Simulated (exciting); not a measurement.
## WN2: the N K edge from the Bethe–Salpeter equation

Aim: the N K absorption edge of WN2 with the electron–hole interaction treated explicitly, and what each term of the kernel does.

Method: X-ray absorption, core-level Bethe-Salpeter equation, exchange and statically screened direct term, Tamm-Dancoff, all-electron LAPW+lo LDA, in exciting sodium.

**1. Set-up**

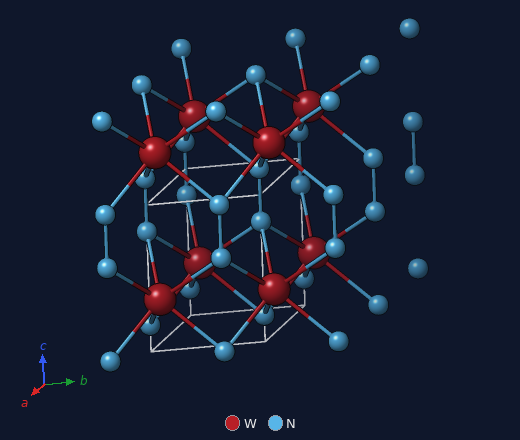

The cell as given, slightly off an axis (tungsten red, nitrogen blue). 2×2×2 cells are drawn. Bonds to atoms that aren't drawn are left out. Some periodic images of atoms are drawn too.

As a file:

```cif
data_structure
_symmetry_space_group_name_H-M 'P-6m2'
_symmetry_Int_Tables_number 187
_cell_length_a 2.9164
_cell_length_b 2.9164
_cell_length_c 3.9011
_cell_angle_alpha 90.000
_cell_angle_beta 90.000
_cell_angle_gamma 120.000
_cell_volume 28.74
loop_
_atom_site_label
_atom_site_type_symbol
_atom_site_symmetry_multiplicity
_atom_site_Wyckoff_symbol
_atom_site_fract_x
_atom_site_fract_y
_atom_site_fract_z
_atom_site_occupancy
W1 W 1 f 0.66667 0.33333 0.50000 1
N1 N 2 g 0.00000 0.00000 0.18175 1
```

Differences between curves are given as r.m.s. difference over r.m.s. height.

**2. The self-consistent potential**

The species files are the program's own, with muffin-tin radii set in the input.

Input file input.xml:

```
<input>
  <title>WN2</title>
  <structure speciespath="." autormt="false" epslat="1.0e-5">
    <crystal>
      <basevect>5.5112194200 0.0000000000 0.0000000000</basevect>
      <basevect>-2.7556097099 4.7728560235 0.0000000000</basevect>
      <basevect>0.0000000000 0.0000000000 7.3720270807</basevect>
    </crystal>
    <species speciesfile="W.xml" rmt="1.885">
      <atom coord="0.6666666667 0.3333333333 0.5000000000"/>
    </species>
    <species speciesfile="N.xml" rmt="1.300">
      <atom coord="0.0000000000 0.0000000000 0.1817509600"/>
      <atom coord="0.0000000000 0.0000000000 0.8182490400"/>
    </species>
  </structure>
  <groundstate do="fromscratch" xctype="LDA_PW" ngridk="6 6 4" rgkmax="7" gmaxvr="14" nempty="8" swidth="0.001" maxscl="100" epsengy="1e-5"/>
</input>
```

Command:

```
OMP_NUM_THREADS=1 mpirun -n 2 exciting
```

Log:

```text
EXCITING SODIUM started
********************************************************************************
* Ground-state run starting from atomic densities                              *
********************************************************************************
+ Starting initialization                                                      +
 Lattice vectors (cartesian) :
      5.5112194200      0.0000000000      0.0000000000
     -2.7556097099      4.7728560235      0.0000000000
      0.0000000000      0.0000000000      7.3720270807
 Reciprocal lattice vectors (cartesian) :
      1.1400717025      0.6582207043     -0.0000000000
      0.0000000000      1.3164414087      0.0000000000
      0.0000000000     -0.0000000000      0.8523008988
 Unit cell volume                           :     193.9156935084
 Brillouin zone volume                      :       1.2791652339
 Species :    1 (W)
     parameters loaded from                 :    W.xml
     name                                   :    tungsten
     nuclear charge                         :     -74.00000000
     electronic charge                      :      74.00000000
     atomic mass                            :  335119.81910000
     muffin-tin radius                      :       1.88500000
     # of radial points in muffin-tin       :     600
     atomic positions (lattice) :
       1 :   0.00000000  0.00000000  0.00000000
 Species :    2 (N)
     parameters loaded from                 :    N.xml
     name                                   :    nitrogen
     nuclear charge                         :      -7.00000000
     electronic charge                      :       7.00000000
     atomic mass                            :   25532.72506000
     muffin-tin radius                      :       1.30000000
     # of radial points in muffin-tin       :     250
     atomic positions (lattice) :
       1 :   0.33333333  0.66666667  0.68175096
       2 :   0.33333333  0.66666667  0.31824904
 Total number of atoms per unit cell        :       3
 Spin treatment                             :    spin-unpolarised
 Number of Bravais lattice symmetries       :      24
 Number of crystal symmetries               :      12
 k-point grid                               :       6    6    4
 Total number of k-points                   :      30
 k-point set is reduced with crystal symmetries
 R^MT_min * |G+k|_max (rgkmax)              :       7.00000000
 Species with R^MT_min                      :       2 (N)
 Maximum |G+k| for APW functions            :       5.38461538
 Maximum |G| for potential and density      :      14.00000000
 G-vector grid sizes                        :      25    25    36
 Total number of G-vectors                  :    9009
 Maximum angular momentum used for
     APW functions                          :       8
     computing H and O matrix elements      :       8
     potential and density                  :       8
     inner part of muffin-tin               :       2
 Total nuclear charge                       :     -88.00000000
 Total electronic charge                    :      88.00000000
 Total core charge                          :      50.00000000
 Total valence charge                       :      38.00000000
 Number of empty states                     :       8
 Total number of valence states             :      28
 Maximum Hamiltonian size                   :     558
 Maximum number of plane-waves              :     523
 Total number of local-orbitals             :      35
 Exchange-correlation type                  :       3
     Perdew-Wang, Phys. Rev. B 45, 13244 (1992)
 Smearing scheme                            :    Gaussian
 Smearing width                             :       0.00100000
 Using multisecant Broyden potential mixing
+ Ending initialization                                                        +
********************************************************************************
* Groundstate module started                                                   *
********************************************************************************
 Output level for this task is set to normal
+ Self-consistent loop started                                                 +
 Density and potential initialised from atomic data
+ SCF iteration number :    1                                                  +
 Total energy                               :    -16242.66875094
 _______________________________________________________________
 Fermi energy                               :         0.54875801
 Kinetic energy                             :     18323.67059426
 Coulomb energy                             :    -34237.52821280
 Exchange energy                            :      -320.17854698
 Correlation energy                         :        -8.63258542
 DOS at Fermi energy (states/Ha/cell)       :         0.00000000
 Electron charges :
     core                                   :        50.00000000
     core leakage                           :         0.00023844
     valence                                :        38.00000000
     interstitial                           :         8.26156387
     charge in muffin-tin spheres :
                  atom     1     W          :        69.17226741
                  atom     2     N          :         5.28308436
                  atom     3     N          :         5.28308436
     total charge in muffin-tins            :        79.73843613
     total charge                           :        88.00000000
 Estimated fundamental gap                  :         0.05804191
        valence-band maximum at   30      0.3333  0.3333  0.5000
     conduction-band minimum at   30      0.3333  0.3333  0.5000
[... further iterations ...]
| Convergence targets achieved. Performing final SCF iteration                 +
 Total energy                               :    -16265.57544792
 _______________________________________________________________
 Fermi energy                               :         0.56159889
 Kinetic energy                             :     18306.52810899
 Coulomb energy                             :    -34243.20095424
 Exchange energy                            :      -320.27239002
 Correlation energy                         :        -8.63021264
 DOS at Fermi energy (states/Ha/cell)       :         0.00000000
 Electron charges :
     core                                   :        50.00000000
     core leakage                           :         0.00023450
     valence                                :        38.00000000
     interstitial                           :         8.46612934
     charge in muffin-tin spheres :
                  atom     1     W          :        69.64947523
                  atom     2     N          :         4.94219771
                  atom     3     N          :         4.94219771
     total charge in muffin-tins            :        79.53387066
     total charge                           :        88.00000000
 Estimated fundamental gap                  :         0.04591045
        valence-band maximum at   30      0.3333  0.3333  0.5000
     conduction-band minimum at   10      0.3333  0.3333  0.0000
+ Self-consistent loop stopped                                                 +
 STATE.OUT is written
********************************************************************************
* Groundstate module stopped                                                   *
********************************************************************************
 Total time spent (seconds)                 :        87.26
| EXCITING SODIUM stopped                                                      =
```

Elapsed: 88 s, on 2 MPI ranks of Arm Neoverse V1, shared host.

The mesh shows a gap of 1.25 eV. Core levels (Dirac, from the valence top):

```csv
atom,level,energy (eV)
W,3s1/2,-2749.9
W,3p1/2,-2518.0
W,3p3/2,-2225.8
W,3d3/2,-1834.2
W,3d5/2,-1770.6
W,4s1/2,-563.1
W,4p1/2,-466.9
W,4p3/2,-399.0
W,4d3/2,-240.8
W,4d5/2,-228.3
N,1s1/2,-374.9
```

**3. A richer basis for the empty states**

Each species file gets more local orbitals, built from u and its energy derivative at 0.15 Ha and u at 0.9 Ha.

input.xml is that of step 2.

Input file SPECIES.xml, added lines:

```
<lo l="L">  <!-- L = 0, 1, 2, and 3 from Cs on -->
  <wf matchingOrder="0" trialEnergy="0.1500" searchE="false"/>
  <wf matchingOrder="1" trialEnergy="0.1500" searchE="false"/>
  <wf matchingOrder="0" trialEnergy="0.9000" searchE="false"/>
</lo>
```

Command:

```
OMP_NUM_THREADS=1 mpirun -n 2 exciting
```

Log:

```text
EXCITING SODIUM started
********************************************************************************
* Ground-state run starting from atomic densities                              *
********************************************************************************
+ Starting initialization                                                      +
[... lattice and species ...]
 Spin treatment                             :    spin-unpolarised
 Number of Bravais lattice symmetries       :      24
[...]
valence-band maximum at   30      0.3333  0.3333  0.5000
     conduction-band minimum at   10      0.3333  0.3333  0.0000
+ Self-consistent loop stopped                                                 +
 STATE.OUT is written
********************************************************************************
* Groundstate module stopped                                                   *
********************************************************************************
 Total time spent (seconds)                 :       101.81
| EXCITING SODIUM stopped                                                      =
[key lines of the parts left out:]
Total energy                               :    -16265.57559492
Fermi energy                               :         0.56165178
```

Wall time 1.7 min (2 MPI ranks).

Against the first ground state the total energy moves by -1 meV an atom and the gap by 0.00 eV.

(Part 1 of 3 ends here.)

[Banner, clock and machine lines of the logs are left out without a mark of their own.]

[Logs are printed without paths, hosts, clocks, repeated set-up lines and the standing remarks that a program may print on its own settings, such as how far it seeks lower states.]

[Hosts, paths, dates, database ids (printed as entryN), source tags and the programs' standing remarks are cut or masked in the printed files.]
